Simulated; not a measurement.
# Phonons of Lu

Lu in the hexagonal space group P6₃/mmc, with a = 3.505 Å and c = 5.463 Å. The plot shows phonons computed with PBE by linear response on a 6 × 6 × 3 mesh of wavevectors (a plane-wave cutoff of 420 eV and 18 × 18 × 9 k-points), at the computed lattice constants. Dots mark the points of the path between which the lines are smooth curves.

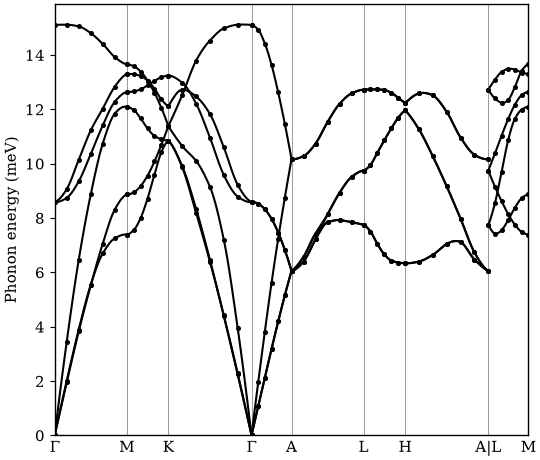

## Questions

1. What is the highest frequency on the path, in meV and in cm⁻¹?
2. What do the slopes of the acoustic branches at Γ tell?
3. How many atoms does the primitive cell hold, judging by the number of branches?
4. Which of the acoustic branches coincide along a line from Γ?

## Answers

1. 15.1 meV, which is 122 cm⁻¹.
2. Next to Γ, towards M, the slopes of the three acoustic branches are 1.7, 1.8 and 3.0 km/s; these are the speeds of sound in that direction.
3. Two: there are 6 branches, three for each atom.
4. Along Γ–A, for example, the two lowest branches coincide: they are the transverse acoustic pair, which reaches 6.1 meV at A.

Cost of the run (DFPT phonons and electron-phonon coupling, PBE, Lu, 2 atoms, k-mesh 18×18×9, cutoff 420 eV, q-mesh 6×6×3, dense mesh 36×36×20): 5.6 min of wall time on 1 × NVIDIA GB200 (shared by up to 2 runs) with 16 threads of Arm Neoverse V2, shared host.
